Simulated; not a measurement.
**C: density, localisation and related maps**

The calculation's input:

```
crystal:
  lattice:
    - [2.5220988435, -0.0126104942, -0.0126104942]
    - [-1.2719704301, 2.1905069164, -0.0046157612]
    - [-0.020593, -0.020593, 4.1186]
  atoms:
    - { symbol: C, position: [0.3333333333, 0.6666666667, 0.0625] }
    - { symbol: C, position: [0.6666666667, 0.3333333333, 0.5625] }
    - { symbol: C, position: [0.3333333333, 0.6666666667, 0.4375] }
    - { symbol: C, position: [0.6666666667, 0.3333333333, 0.9375] }
kpoints:
  mp_grid: { grid: [16, 16, 9] }
scf:
  occupations: { method: fermi_dirac, width: 0.05 }
hamiltonian:
  xc: pbesol
  pseudopotentials: { kind: paw }
output:
  forces: true
  stress: true
  eigenvalues: true
  efg: { contact_densities: true }
  write_density: true
  write_potential: true
  elf: true
  volumetric_format: npy
```

Launched as:

```sh
dft run input.yaml --threads 1 --pin off --max-ram 6144MiB --backend cpu --events-out ev --progress --plain --runs-dir out
```

Below, planes, directions and counts refer to the standardised cell (a = 4.35 Å, b = 2.53 Å, c = 4.12 Å, α = 90.21°, β = 90.78°, γ = 90.29°).

Space group P-1; changed on purpose from its base cell (equal xy, yz and zx shear strains of -1 %, PAW files); computed pressure about −3 GPa in this cell.

Theory: DFT, PBEsol, PAW with the program's default frozen-core files, scalar-relativistic.

The density is the valence pseudo-density of a PAW calculation; it isn't the true density close to the nuclei.

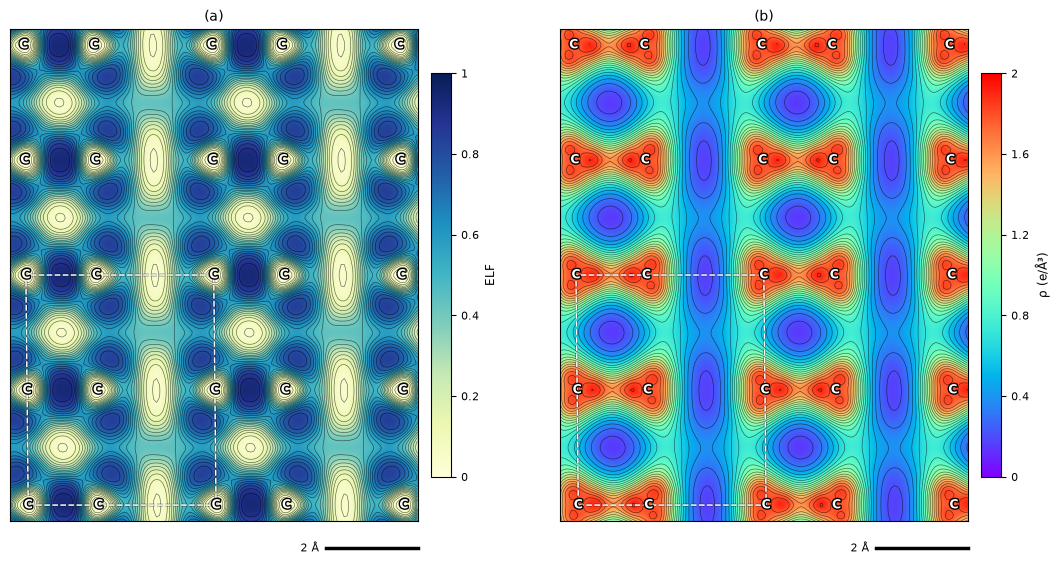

Figure 1. (a) ELF; (b) valence pseudo-density on the (110) plane of the standardised cell.

What do the fields say about this system?

Atoms in the plane: C.
Atoms just off the plane (C, 0.7 Å away) can leave unmarked features too.
C–C (1.54 Å): ρ is about 1.6 e/Å³ halfway; the ELF peaks at about 0.95 between the atoms, as expected for a shared electron pair.
Between the atoms the lowest density in this plane is 0.15 e/Å³.

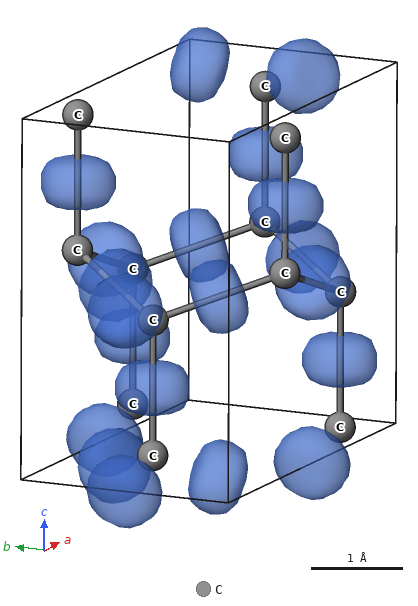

Figure 2. Isosurface of the ELF at 0.8 (blue), seen at an oblique angle. Core shells and regions of very low density are left out. Sticks mark near contacts.

Identify the bonds, lone pairs and shells in this picture.

The surface consists of 16 regions between bonded C–C atoms (shared pairs), counted in one cell of 8 atoms. Any copies at cell faces, edges or corners count once. Profiles from the grid: C–C (1.53 Å): the ELF peaks at about 0.95 between the atoms: a covalent bond.

Does the calculation give a band gap?

It is gapped, with a Kohn–Sham gap of 3.2 eV on the k-point mesh (the band edges may lie off the mesh, which would make the gap smaller).

Run time: the run behind this (4 atoms in its input) took 12 s (wall time) on one thread of Intel Xeon 6975P-C (Granite Rapids), with a peak memory of 0.59 GiB. The host was shared, and the program was a development build.
